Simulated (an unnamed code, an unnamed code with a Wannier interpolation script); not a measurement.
**Settings in Wannier-interpolated G0W0: CaTiO3 (I4/mcm)**

Wanted: errors and cost of interpolated bands of CaTiO3 (I4/mcm) under coarser or faulty settings.

Method: maximally localised Wannier functions, LDA, plane waves, PAW, in the unnamed code.

## 1. Set-up

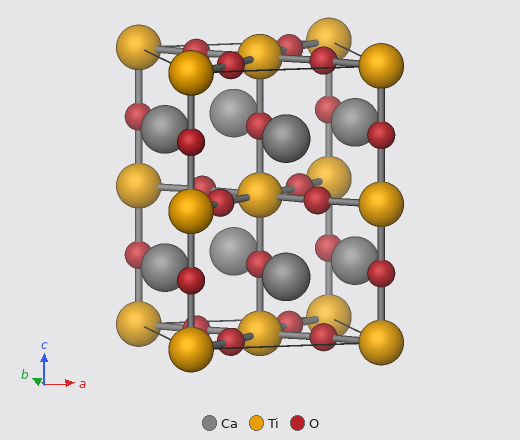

The starting structure, seen slightly off an axis (calcium grey, titanium orange, oxygen red). This picture shows the conventional cell, with its axes. Some periodic images of atoms are drawn too.

Coordinates:

```cif
data_structure
_symmetry_space_group_name_H-M 'P 1'
_symmetry_Int_Tables_number 1
_cell_length_a 5.5008
_cell_length_b 5.5008
_cell_length_c 5.5008
_cell_angle_alpha 120.029
_cell_angle_beta 120.029
_cell_angle_gamma 89.949
_cell_volume 117.65
loop_
_atom_site_label
_atom_site_type_symbol
_atom_site_fract_x
_atom_site_fract_y
_atom_site_fract_z
_atom_site_occupancy
Ca1 Ca 0.75000 0.25000 0.50000 1
Ca2 Ca 0.25000 0.75000 0.50000 1
Ti3 Ti 0.00000 0.00000 0.00000 1
Ti4 Ti 0.50000 0.50000 0.00000 1
O5 O 0.25000 0.25000 0.00000 1
O6 O 0.75000 0.75000 0.00000 1
O7 O 0.72840 0.22840 0.95680 1
O8 O 0.22840 0.27160 0.50000 1
O9 O 0.27160 0.77160 0.04320 1
O10 O 0.77160 0.72840 0.50000 1
```

The cell and positions come from the Crystallography Open Database and are kept as given unless a step says otherwise. The default PAW set here is soft_2. Its files were made with PBE.

## 2. Wannier model on 8×8×8

The input, input.yaml:

```yaml
crystal:
  lattice:
    - [-2.7492, 2.7492, 3.8914]
    - [2.7492, -2.7492, 3.8914]
    - [2.7492, 2.7492, -3.8914]
  atoms:
    - { symbol: Ca, position: [0.75, 0.25, 0.5] }
    - { symbol: Ca, position: [0.25, 0.75, 0.5] }
    - { symbol: Ti, position: [0.0, 0.0, 0.0] }
    - { symbol: Ti, position: [0.5, 0.5, 0.0] }
    - { symbol: O, position: [0.25, 0.25, 0.0] }
    - { symbol: O, position: [0.75, 0.75, 0.0] }
    - { symbol: O, position: [0.7284, 0.2284, 0.9568] }
    - { symbol: O, position: [0.2284, 0.2716, 0.5] }
    - { symbol: O, position: [0.2716, 0.7716, 0.0432] }
    - { symbol: O, position: [0.7716, 0.7284, 0.5] }
kpoints:
  mp_grid: { grid: [4, 4, 4] }
hamiltonian:
  xc: lda
scf:
  occupations: { method: fixed }
  n_extra_bands: 62
output:
  wannier:
    kmesh: [8, 8, 8]
    projections: [{ species: O, l: p, shell: 2 }, { species: Ti, l: d, shell: 3 }]
    minimise: true
    write_hr: true
    seedname: w
    conv_tol: 1.0e-07
    max_iter: 4000
    disentanglement:
      window: [3.62, 16.34]
      frozen_window: [3.62, 13.34]
      conv_tol: 1.0e-08
```

Launch:

```console
dft run input.yaml --threads 3 --pin off --max-ram 92160MiB --backend cuda --events-out ev --progress --plain --runs-dir out --devices 1 --max-vram 13GiB
```

Numbers of over 12 decimals in the logs are rounded to 6 here.

Output:

```text
scf.n_extra_bands = 62 over 40 filled bands (N_el = 80.0): the run solves 102 bands
GPUs: using 1 of 1 available (devices: 1).
Engine: dft, x86_64-unknown-linux-gnu
Pseudopotentials: kind: paw
Pseudopotential: Ca, paw, valence charge 10, recommended cutoff 420 eV (normal), Ca.paw
Pseudopotential: Ti, paw, valence charge 12, recommended cutoff 420 eV (normal), Ti.paw
Pseudopotential: O, paw, valence charge 6, recommended cutoff 420 eV (normal), O.paw
Functional definition: SPW92
  exchange = slater_x
  correlation = pw_c
device memory: the entry about to start is reckoned to put 4.3 GiB on a device that reports 51.1 GiB free (of which the cap on the GPU budget leaves the run 13.0 GiB)
GPU FFT provider: cuFFT
GPU libraries: cuBLAS 13.8.2, cuFFT 12.4.0, cuSOLVER 12.3.4
Crystal: 10 atoms, lattice volume = 117.646 Å³
Basis set: ecut = 420 eV, 2277 PW (Γ)
Bands: 102, of which v1, the nominal top of the filled ones, is band 40 counted from 1 (39 counted from 0)
Symmetry: 16 space group operations
Space group: I4/mcm (ITA 140), of the structure as read, at distance tolerance 4.9e-5 Å
k-points: 13 of 64
Non-local potential: Ca, projectors of the file, l = 0: 3, l = 1: 2, l = 2: 2
Non-local potential: Ti, projectors of the file, l = 0: 3, l = 1: 2, l = 2: 3, l = 3: 1
Non-local potential: O, projectors of the file, l = 0: 2, l = 1: 2, l = 2: 1
PAW form: soft (Blöchl's): semilocal exchange-correlation on the pseudo side does not see the compensation charge
PAW frozen core: Ca, regenerated for the run's functional, and the local potential with it (the file was generated under x = pbe(κ = 0.804, μ = 0.219515), c = pbe(β = 0.066725))
PAW frozen core: Ti, regenerated for the run's functional, and the local potential with it (the file was generated under x = pbe(κ = 0.804, μ = 0.219515), c = pbe(β = 0.066725))
PAW frozen core: O, regenerated for the run's functional, and the local potential with it (the file was generated under x = pbe(κ = 0.804, μ = 0.219515), c = pbe(β = 0.066725))
PAW one-centre angular grid: Ca, 110 points (default); XC on 64 Gauss nodes
PAW one-centre angular grid: Ti, 590 points (default); XC on 64 Gauss nodes
PAW one-centre angular grid: O, 110 points (default); XC on 64 Gauss nodes
Initial density: superposition of atomic densities (neutral atoms: chi_scale 0, normalization atom), corrected by the library's trained network
Initial wavefunctions: pseudopotential atomic-orbital guess
GPU buffer pool allocated for 64000 grid points (all kernels)
GPU transforms: local potential and band sums: pruned to the plane-wave sphere, on 40×40×40
Functional: x = slater, c = lda
SCF iter   1: F=—  HF=-11794.518544 eV  |F-HF|=—  |Δ(HF+E_count)|=         —  Δρ=2.02e-2  dr2=4.63e-1  ethr=1.77e-3  ⟨swp⟩=4.1  Hψ=4926  notcnv=0  defer=747
preconditioner: auto → Resta (q_TF=auto, 2.558 Å⁻¹)  ε∞=2.2  [insulator: Δε(μ)=1.603 eV  Ē_g=24.367 eV  n_scr=26 (ndim 8)  ℏωp=26.5 eV  f_vac=0.001  ε∞_Penn≈2.2]
SCF iter   2: F=—  HF=-11794.467847 eV  |F-HF|=—  |Δ(HF+E_count)|=   5.07e-2  Δρ=1.52e-2  dr2=2.40e-1  ethr=5.78e-4  ⟨swp⟩=2.0  Hψ=1649  notcnv=0  defer=762
SCF iter   3: F=—  HF=-11794.420193 eV  |F-HF|=—  |Δ(HF+E_count)|=   4.77e-2  Δρ=2.96e-3  dr2=6.98e-3  ethr=3.01e-4  ⟨swp⟩=2.2  Hψ=883  notcnv=0  defer=757
SCF iter   4: F=—  HF=-11794.418383 eV  |F-HF|=—  |Δ(HF+E_count)|=   1.81e-3  Δρ=8.61e-4  dr2=5.08e-4  ethr=8.72e-6  ⟨swp⟩=2.2  Hψ=972  notcnv=0  defer=778
SCF iter   5: F=—  HF=-11794.417889 eV  |F-HF|=—  |Δ(HF+E_count)|=   4.94e-4  Δρ=1.27e-4  dr2=1.99e-5  ethr=6.35e-7  ⟨swp⟩=2.3  Hψ=844  notcnv=0  defer=735
SCF iter   6: F=—  HF=-11794.417908 eV  |F-HF|=—  |Δ(HF+E_count)|=   1.88e-5  Δρ=5.05e-5  dr2=2.79e-6  ethr=2.49e-8  ⟨swp⟩=1.2  Hψ=1293  notcnv=0  defer=727
SCF iter   7: F=—  HF=-11794.417908 eV  |F-HF|=—  |Δ(HF+E_count)|=   2.37e-7  Δρ=2.98e-5  dr2=9.62e-7  ethr=3.49e-9  ⟨swp⟩=2.0  Hψ=904  notcnv=0  defer=727
SCF iter   8: F=-11794.417908 eV  HF=-11794.417908 eV  |F-HF|=4.35e-9  |Δ(HF+E_count)|=   1.64e-7  Δρ=4.56e-6  dr2=1.53e-8  ethr=1.25e-10  ⟨swp⟩=11.5  Hψ=9785  notcnv=0
SCF 1 converged in 8 iterations: F = -11794.417908 eV  dr2 = 1.53e-8
[...]
device memory: the entry about to start is reckoned to put 5.4 GiB (of the 5.4 GiB reckoned in all, the device holds 0.1 GiB already) on a device that reports 48.7 GiB free (of which the cap on the GPU budget leaves the run 12.9 GiB)
NSCF: frozen V_eff on 13 k-points
[...]
device memory: the entry about to start is reckoned to put 4.1 GiB on a device that reports 46.0 GiB free (of which the cap on the GPU budget leaves the run 13.0 GiB)
NSCF: frozen V_eff on 63 k-points
the Wannier pass solved 63 of the 512 points of its mesh, and has the states at the others by symmetry: states obtained by the crystal's operations at points that were solved too leave a residual of 3.45e-13 eV (read by the count's bands and the next), within 6.67e-6 eV
SCF converged after 8 iterations
Free energy (F): -11794.417908 eV
Harris-Foulkes:  -11794.417908 eV  (|F-HF|=4.35e-9)
Internal energy: -11794.417908 eV  (E = F + TS)
E sigma→0 (E₀):  -11794.417908 eV
Fermi energy:    8.580814 eV
--- Per-component energies (eV) ---
  E_band       = -601.728949
  E_kinetic    = 2141.711743
  E_local      = -4965.291747  (includes V_loc(G=0)·N_el)
  E_nonlocal   = 443.411569
  E_hartree    = 1806.010612
  E_xc         = -902.942984
  E_vxc        = -1148.161964  (∫ρ·V_xc dr)
  E_paw        = -4506.203322  (= ΣΔE_a)
  E_vpaw       = -685.435857  (= ΣTr[D̂ρ^β])
  E_aug_tail   = 0.015251  (compensation charges beyond the density's cutoff)
  E_ewald      = -5812.928791
  E_core_change = 1.799761  (= ΣΔE_core)
  E_smearing   = -0.000000  (= −TS)
  E_closure    = 0.000000  (closes the sum)
  Σ components = -11794.417908   (vs F -11794.417908, Δ=0.00e0)
--- Band table (eV; the first three rows and the last of 13) ---
  k-point 0: bands = [... 36 lower, 8.1753, 8.4555, 8.5808, 8.5808, 10.4410, 10.4410, 10.4470, 12.6974, ... 58 higher]
  k-point 1: bands = [... 36 lower, 7.9114, 7.9646, 7.9704, 8.5654, 10.5097, 11.4818, 11.5058, 12.5404, ... 58 higher]
  k-point 2: bands = [... 36 lower, 6.8943, 7.8759, 7.8907, 8.5274, 10.5910, 12.3128, 12.3258, 12.3304, ... 58 higher]
  k-point 12: bands = [... 36 lower, 6.8809, 7.9211, 7.9211, 8.4661, 10.6200, 12.2822, 12.2822, 12.4746, ... 58 higher]
```

Wall time 25 s (1 × NVIDIA H100 80GB HBM3 (shared by 6 runs) with 3 threads of AMD EPYC 7R13 (Zen 3), shared host); peak memory 2.1 GiB.

The run ended with an error after its SCF cycle had converged; no result of it is taken.

## 3. Wannier model on 8×8×8

Localised functions give a small Hamiltonian that interpolates between mesh points at no cost.

input.yaml, as its differences from that of step 2:

```diff
@@ -33,3 +33,3 @@
     disentanglement:
-      window: [3.62, 16.34]
+      window: [3.62, 17.49]
       frozen_window: [3.62, 13.34]
```

Output:

```text
[...]
GPUs: using 1 of 1 available (devices: 1).
[...]
GPU FFT provider: cuFFT
GPU libraries: cuBLAS 13.8.2, cuFFT 12.4.0, cuSOLVER 12.3.4
Crystal: 10 atoms, lattice volume = 117.646 Å³
Basis set: ecut = 420 eV, 2277 PW (Γ)
Bands: 102, of which v1, the nominal top of the filled ones, is band 40 counted from 1 (39 counted from 0)
Symmetry: 16 space group operations
[...]
k-points: 13 of 64
[...]
GPU buffer pool allocated for 64000 grid points (all kernels)
[...]
SCF iter   1: F=—  HF=-11794.518544 eV  |F-HF|=—  |Δ(HF+E_count)|=         —  Δρ=2.02e-2  dr2=4.63e-1  ethr=1.77e-3  ⟨swp⟩=4.1  Hψ=4926  notcnv=0  defer=747
[...]
SCF iter   8: F=-11794.417908 eV  HF=-11794.417908 eV  |F-HF|=4.35e-9  |Δ(HF+E_count)|=   1.64e-7  Δρ=4.56e-6  dr2=1.53e-8  ethr=1.25e-10  ⟨swp⟩=11.5  Hψ=9785  notcnv=0
SCF 1 converged in 8 iterations: F = -11794.417908 eV  dr2 = 1.53e-8
[...]
NSCF: frozen V_eff on 13 k-points
[...]
SCF converged after 8 iterations
Free energy (F): -11794.417908 eV
[...]
Internal energy: -11794.417908 eV  (E = F + TS)
E sigma→0 (E₀):  -11794.417908 eV
Fermi energy:    8.580814 eV
[...]
--- Band table (eV; the first three rows and the last of 13) ---
  k-point 0: bands = [... 36 lower, 8.1753, 8.4555, 8.5808, 8.5808, 10.4410, 10.4410, 10.4470, 12.6974, ... 58 higher]
  k-point 1: bands = [... 36 lower, 7.9114, 7.9646, 7.9704, 8.5654, 10.5097, 11.4818, 11.5058, 12.5404, ... 58 higher]
  k-point 2: bands = [... 36 lower, 6.8943, 7.8759, 7.8907, 8.5274, 10.5910, 12.3128, 12.3258, 12.3304, ... 58 higher]
  k-point 12: bands = [... 36 lower, 6.8809, 7.9211, 7.9211, 8.4661, 10.6200, 12.2822, 12.2822, 12.4746, ... 58 higher]
Wannier search: line search 1 of at most 4000: gauge-dependent spread (as the search counts it) 0.5697553 Å², largest recent change 4.6e-1 Å² and fall left 1.5e-4 Å² against conv_tol 1.0e-7 Å², 0 stops escaped
```

Run time: 34 s. Hardware: 1 × NVIDIA H100 80GB HBM3 (shared by 6 runs) with 3 threads; peak memory 2.1 GiB; 39 s of CPU time.

Numbers from this step:

| Property | Result |
| --- | --- |
| gauge-invariant spread | 25.80 Å² |
| diagonal spread | 1.94e-4 Å² |
| off-diagonal spread | 0.5635 Å² |
| total spread | 26.37 Å² |
| least projectability | 0.2127 |
| localisation steps | 40 |
| disentanglement steps | 135 |
| r.m.s. interpolation error | 3.09e-4 eV |
| r.m.s. error near the gap | 3.61e-4 eV |

Near the gap the model misses directly solved bands by 0.4 meV r.m.s. and by 6 meV at most in the window tested. This tests the starting bands, not the corrections carried with them.

Frozen up to 4.76 eV; above it the model need not follow the bands. Electronic bands along the path, in eV, zero at the valence-band top:

| point | band 37 | band 38 | band 39 | band 40 | band 41 | band 42 | band 43 | band 44 |
| --- | --- | --- | --- | --- | --- | --- | --- | --- |
| Γ | -0.41 | -0.13 | 0.00 | 0.00 | 1.86 | 1.86 | 1.86 | 4.11 |
| X | -1.69 | -0.71 | -0.69 | -0.06 | 2.01 | 3.73 | 3.74 | 3.75 |
| P | -1.30 | -1.30 | -0.64 | -0.64 | 2.99 | 2.99 | 3.74 | 3.74 |
| N | -0.86 | -0.86 | -0.59 | -0.59 | 3.29 | 3.29 | 3.36 | 3.36 |
| Γ | -0.41 | -0.13 | 0.00 | 0.00 | 1.86 | 1.86 | 1.86 | 4.11 |
| M | -1.70 | -0.66 | -0.66 | -0.12 | 2.04 | 3.70 | 3.70 | 3.89 |
| S | -1.44 | -1.20 | -0.93 | -0.31 | 2.58 | 3.48 | 3.54 | 3.83 |
| jump to S0 | -1.44 | -1.20 | -0.93 | -0.31 | 2.58 | 3.48 | 3.54 | 3.83 |
| Γ | -0.41 | -0.13 | 0.00 | 0.00 | 1.86 | 1.86 | 1.86 | 4.11 |
| jump to X | -1.69 | -0.71 | -0.69 | -0.06 | 2.01 | 3.73 | 3.74 | 3.75 |
| R | -1.30 | -1.27 | -0.64 | -0.63 | 2.96 | 3.00 | 3.71 | 3.82 |
| jump to G | -1.30 | -1.27 | -0.64 | -0.63 | 2.96 | 3.00 | 3.71 | 3.82 |
| M | -1.70 | -0.66 | -0.66 | -0.12 | 2.04 | 3.70 | 3.70 | 3.89 |

The same for Kohn-Sham, solved directly:

| point | band 37 | band 38 | band 39 | band 40 | band 41 | band 42 | band 43 | band 44 |
| --- | --- | --- | --- | --- | --- | --- | --- | --- |
| Γ | -0.41 | -0.13 | 0.00 | 0.00 | 1.86 | 1.86 | 1.86 | 4.11 |
| X | -1.69 | -0.71 | -0.69 | -0.06 | 2.01 | 3.73 | 3.74 | 3.75 |
| P | -1.30 | -1.30 | -0.64 | -0.64 | 2.99 | 2.99 | 3.74 | 3.74 |
| N | -0.86 | -0.86 | -0.59 | -0.59 | 3.29 | 3.29 | 3.36 | 3.36 |
| Γ | -0.41 | -0.13 | 0.00 | 0.00 | 1.86 | 1.86 | 1.86 | 4.11 |
| M | -1.70 | -0.66 | -0.66 | -0.12 | 2.04 | 3.70 | 3.70 | 3.89 |
| S | -1.44 | -1.20 | -0.93 | -0.31 | 2.58 | 3.48 | 3.54 | 3.83 |
| S0 | -1.44 | -1.20 | -0.93 | -0.31 | 2.58 | 3.48 | 3.54 | 3.83 |
| Γ | -0.41 | -0.13 | 0.00 | 0.00 | 1.86 | 1.86 | 1.86 | 4.11 |
| X | -1.69 | -0.71 | -0.69 | -0.06 | 2.01 | 3.73 | 3.74 | 3.75 |
| R | -1.30 | -1.27 | -0.64 | -0.63 | 2.96 | 3.00 | 3.71 | 3.82 |
| G | -1.30 | -1.27 | -0.64 | -0.63 | 2.96 | 3.00 | 3.71 | 3.82 |
| M | -1.70 | -0.66 | -0.66 | -0.12 | 2.04 | 3.70 | 3.70 | 3.89 |

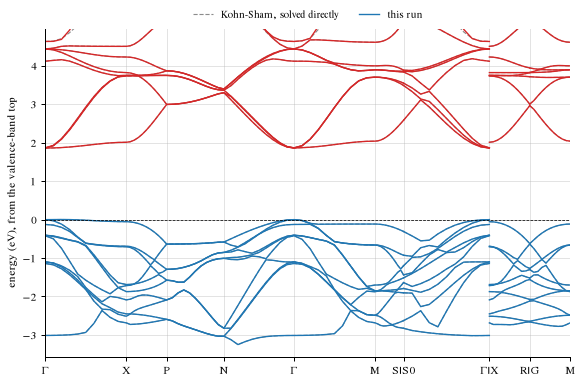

Electronic bands along the path; lines of filled and empty bands in two colours; dashed: Kohn-Sham, solved directly.

## 4. Wannier model on 4×4×4

input.yaml, as its differences from that of step 3:

```diff
@@ -25,3 +25,3 @@
   wannier:
-    kmesh: [8, 8, 8]
+    kmesh: [4, 4, 4]
     projections: [{ species: O, l: p, shell: 2 }, { species: Ti, l: d, shell: 3 }]
```

Output:

```text
[...]
GPUs: using 1 of 1 available (devices: 1).
[...]
GPU FFT provider: cuFFT
GPU libraries: cuBLAS 13.8.2, cuFFT 12.4.0, cuSOLVER 12.3.4
Crystal: 10 atoms, lattice volume = 117.646 Å³
Basis set: ecut = 420 eV, 2277 PW (Γ)
Bands: 102, of which v1, the nominal top of the filled ones, is band 40 counted from 1 (39 counted from 0)
Symmetry: 16 space group operations
[...]
k-points: 13 of 64
[...]
GPU buffer pool allocated for 64000 grid points (all kernels)
[...]
SCF iter   1: F=—  HF=-11794.518544 eV  |F-HF|=—  |Δ(HF+E_count)|=         —  Δρ=2.02e-2  dr2=4.63e-1  ethr=1.77e-3  ⟨swp⟩=4.1  Hψ=4926  notcnv=0  defer=747
[...]
SCF iter   8: F=-11794.417908 eV  HF=-11794.417908 eV  |F-HF|=4.35e-9  |Δ(HF+E_count)|=   1.64e-7  Δρ=4.56e-6  dr2=1.53e-8  ethr=1.25e-10  ⟨swp⟩=11.5  Hψ=9785  notcnv=0
SCF 1 converged in 8 iterations: F = -11794.417908 eV  dr2 = 1.53e-8
[...]
SCF converged after 8 iterations
Free energy (F): -11794.417908 eV
[...]
Internal energy: -11794.417908 eV  (E = F + TS)
E sigma→0 (E₀):  -11794.417908 eV
Fermi energy:    8.580814 eV
[...]
--- Band table (eV; the first three rows and the last of 13) ---
  k-point 0: bands = [... 36 lower, 8.1753, 8.4555, 8.5808, 8.5808, 10.4410, 10.4410, 10.4470, 12.6974, ... 58 higher]
  k-point 1: bands = [... 36 lower, 7.9114, 7.9646, 7.9704, 8.5654, 10.5097, 11.4818, 11.5058, 12.5404, ... 58 higher]
  k-point 2: bands = [... 36 lower, 6.8943, 7.8759, 7.8907, 8.5274, 10.5910, 12.3128, 12.3258, 12.3304, ... 58 higher]
  k-point 12: bands = [... 36 lower, 6.8809, 7.9211, 7.9211, 8.4661, 10.6200, 12.2822, 12.2822, 12.4746, ... 58 higher]
[...]
```

Run time: 14 s. Hardware: 1 × NVIDIA H100 80GB HBM3 (shared by 6 runs) with 3 threads; peak memory 1.1 GiB; 9.1 s of CPU time.

Numbers from this step:

| Quantity | Value |
| --- | --- |
| gauge-invariant spread | 24.47 Å² |
| diagonal spread | 1.71e-4 Å² |
| off-diagonal spread | 0.5795 Å² |
| total spread | 25.05 Å² |
| least projectability | 0.2127 |
| localisation steps | 37 |
| disentanglement steps | 46 |
| r.m.s. interpolation error | 7.43e-4 eV |
| r.m.s. error near the gap | 8.71e-4 eV |

Near the gap the model misses directly solved bands by 0.9 meV r.m.s. and by 10 meV at most in the window tested. This tests the starting bands, not the corrections carried with them.

Frozen up to 4.76 eV; above it the model need not follow the bands. The electronic bands at the labelled points (eV, zero at the valence-band top; v1 is the highest filled band, c1 the lowest empty one):

| point | v4 | v3 | v2 | v1 | c1 | c2 | c3 | c4 |
| --- | --- | --- | --- | --- | --- | --- | --- | --- |
| Γ | -0.41 | -0.13 | 0.00 | 0.00 | 1.86 | 1.86 | 1.86 | 4.11 |
| X | -1.69 | -0.71 | -0.69 | -0.06 | 2.01 | 3.73 | 3.74 | 3.75 |
| P | -1.30 | -1.30 | -0.64 | -0.64 | 2.99 | 2.99 | 3.74 | 3.74 |
| N | -0.86 | -0.86 | -0.59 | -0.59 | 3.29 | 3.29 | 3.36 | 3.36 |
| Γ | -0.41 | -0.13 | 0.00 | 0.00 | 1.86 | 1.86 | 1.86 | 4.11 |
| M | -1.70 | -0.66 | -0.66 | -0.12 | 2.04 | 3.70 | 3.70 | 3.89 |
| S | -1.44 | -1.20 | -0.93 | -0.31 | 2.58 | 3.48 | 3.54 | 3.83 |
| jump to S0 | -1.44 | -1.20 | -0.93 | -0.31 | 2.58 | 3.48 | 3.54 | 3.83 |
| Γ | -0.41 | -0.13 | 0.00 | 0.00 | 1.86 | 1.86 | 1.86 | 4.11 |
| jump to X | -1.69 | -0.71 | -0.69 | -0.06 | 2.01 | 3.73 | 3.74 | 3.75 |
| R | -1.30 | -1.27 | -0.64 | -0.63 | 2.96 | 3.00 | 3.71 | 3.82 |
| jump to G | -1.30 | -1.27 | -0.64 | -0.63 | 2.96 | 3.00 | 3.71 | 3.82 |
| M | -1.70 | -0.66 | -0.66 | -0.12 | 2.04 | 3.70 | 3.70 | 3.89 |

The same for Kohn-Sham, solved directly:

| point | v4 | v3 | v2 | v1 | c1 | c2 | c3 | c4 |
| --- | --- | --- | --- | --- | --- | --- | --- | --- |
| Γ | -0.41 | -0.13 | 0.00 | 0.00 | 1.86 | 1.86 | 1.86 | 4.11 |
| X | -1.69 | -0.71 | -0.69 | -0.06 | 2.01 | 3.73 | 3.74 | 3.75 |
| P | -1.30 | -1.30 | -0.64 | -0.64 | 2.99 | 2.99 | 3.74 | 3.74 |
| N | -0.86 | -0.86 | -0.59 | -0.59 | 3.29 | 3.29 | 3.36 | 3.36 |
| Γ | -0.41 | -0.13 | 0.00 | 0.00 | 1.86 | 1.86 | 1.86 | 4.11 |
| M | -1.70 | -0.66 | -0.66 | -0.12 | 2.04 | 3.70 | 3.70 | 3.89 |
| S | -1.44 | -1.20 | -0.93 | -0.31 | 2.58 | 3.48 | 3.54 | 3.83 |
| S0 | -1.44 | -1.20 | -0.93 | -0.31 | 2.58 | 3.48 | 3.54 | 3.83 |
| Γ | -0.41 | -0.13 | 0.00 | 0.00 | 1.86 | 1.86 | 1.86 | 4.11 |
| X | -1.69 | -0.71 | -0.69 | -0.06 | 2.01 | 3.73 | 3.74 | 3.75 |
| R | -1.30 | -1.27 | -0.64 | -0.63 | 2.96 | 3.00 | 3.71 | 3.82 |
| G | -1.30 | -1.27 | -0.64 | -0.63 | 2.96 | 3.00 | 3.71 | 3.82 |
| M | -1.70 | -0.66 | -0.66 | -0.12 | 2.04 | 3.70 | 3.70 | 3.89 |

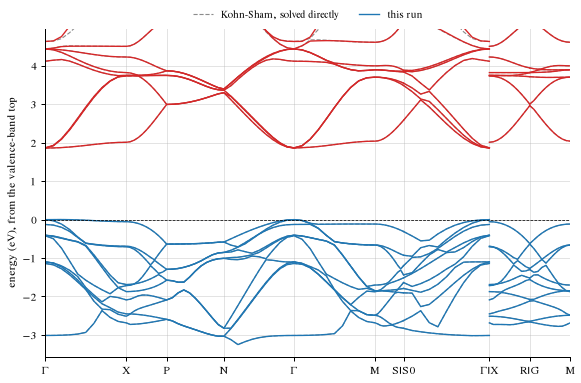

Electronic bands along the path; lines of filled and empty bands in two colours; dashed: Kohn-Sham, solved directly.

(Continued in part 2 of 2.)

[Paths, hosts, dates, memory and timing lines, banners, echoed tables and standing remarks are left out of the program output.]

[Logs are printed without paths, hosts, clocks, repeated set-up lines and the standing remarks that a program may print on its own settings, such as how far it seeks lower states.]

[Runs of the session that timed out or met a known fault of the program may be left out.]

[Hosts, paths, dates, database ids (printed as entryN), source tags and the programs' standing remarks are cut or masked in the printed files.]
